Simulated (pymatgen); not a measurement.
# Which form of K₂SO₄?

K₂SO₄ is shown here in two structures: orthorhombic Cmcm with a = 5.886 Å, b = 9.877 Å and c = 7.867 Å, and monoclinic C2/c with a = 6.030 Å, b = 9.965 Å, c = 8.030 Å and β = 90.2°; both cells were computed by DFT. Both are simulations from the crystal structure: Cu Kα radiation (1.5418 Å), from 5° to 45°, kinematic theory, B factors of 1.0 to 1.1 Å². Lines under 1 % of the strongest are left out.

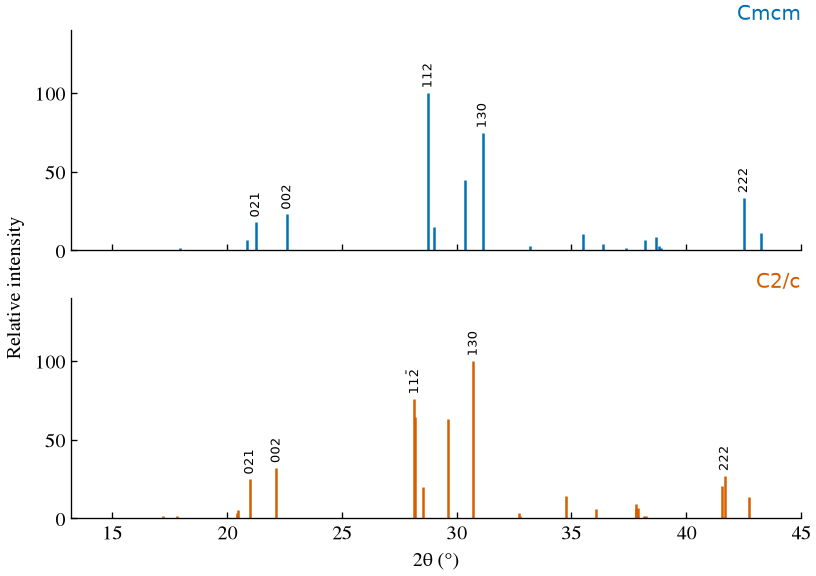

A line at 28.12° (76 %) points to C2/c: Cmcm has none within 0.6° of it. The Cmcm form takes 16.3 Å³ an atom, the C2/c form 17.2 Å³. The simulation doesn't tell which of the two is stable.

What the underlying runs cost (pymatgen, X-ray powder pattern, K2SO4): 2 runs, 2.4 to 2.5 s each, on 1 thread of Arm Neoverse N1, shared host.
